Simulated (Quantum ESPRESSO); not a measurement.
The system is MgS (Niningerite), space group Fm-3m.

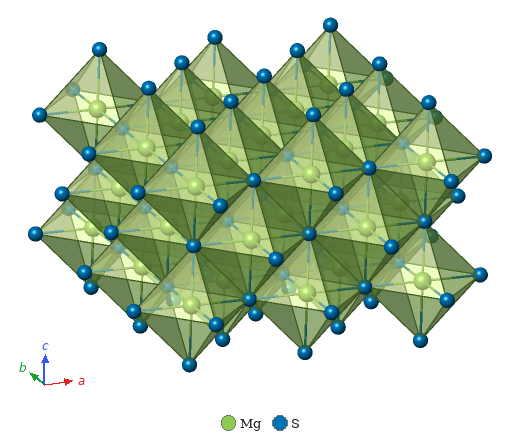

The structure (magnesium green, sulfur blue). 2×2×1 conventional cells are drawn. Some periodic images of atoms are drawn too.

```cif
data_structure
_symmetry_space_group_name_H-M 'P 1'
_symmetry_Int_Tables_number 1
_cell_length_a 3.6965
_cell_length_b 3.6965
_cell_length_c 3.6965
_cell_angle_alpha 60.000
_cell_angle_beta 60.000
_cell_angle_gamma 60.000
_cell_volume 35.72
loop_
_atom_site_label
_atom_site_type_symbol
_atom_site_fract_x
_atom_site_fract_y
_atom_site_fract_z
_atom_site_occupancy
Mg1 Mg 0.00000 0.00000 0.00000 1
S2 S 0.50000 0.50000 0.50000 1
```

Level of theory: DFT PBE, scalar-relativistic, plane waves, GBRV ultrasoft pseudopotentials, in Quantum ESPRESSO 7.5. Settings: cutoff 55 Ry, 8×8×8 k-mesh, fixed occupations, acoustic sum rule “simple”.

Degenerate modes summed, no LO-TO term.

Q: Predict the infrared spectrum.

2 atoms give 3 optical modes at Γ; symmetry groups them and decides which can show, and 1 distinct line is stronger than 1 % of the strongest. The crystal has an inversion centre, so only odd (u) modes absorb infrared light. The strongest infrared line lies at 225 cm⁻¹ (T1u).

Lines of the infrared spectrum (strongest = 100):

```csv
position (cm⁻¹),lines merged,label,"IR intensity, relative"
225,3,T1u,100
```

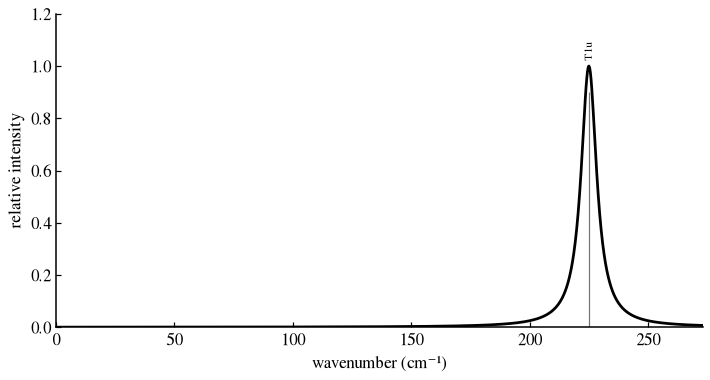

The infrared spectrum, broadened with Lorentzians of width 8 cm⁻¹; bars mark the lines.

Measured cost of this study's runs, whether or not they are used above (PBE, MgS, 2 atoms, k-mesh 8×8×8, cutoff 55 Ry), on shared hosts:

| program | run | hardware | wall time |
| --- | --- | --- | --- |
| Quantum ESPRESSO's pw.x | SCF | 4 MPI ranks of Intel Xeon Platinum 8375C at 2.90GHz (Ice Lake) | 5.7 s |
| Quantum ESPRESSO's ph.x | phonons by linear response | 4 MPI ranks of Intel Xeon Platinum 8375C at 2.90GHz (Ice Lake) | 72 s |
| Quantum ESPRESSO's dynmat.x | zone-centre modes, IR and Raman | 1 thread of Intel Xeon Platinum 8375C at 2.90GHz (Ice Lake) | 0.56 s |

Each time is that of one step. Some steps read the files of earlier runs, which need not all be listed here.

[Host names and launcher messages were left out of these logs when they were recorded.]

[Logs are printed without paths, hosts, clocks, repeated set-up lines and the standing remarks that a program may print on its own settings, such as how far it seeks lower states.]

[Hosts, paths, dates, database ids (printed as entryN), source tags and the programs' standing remarks are cut or masked in the printed files.]
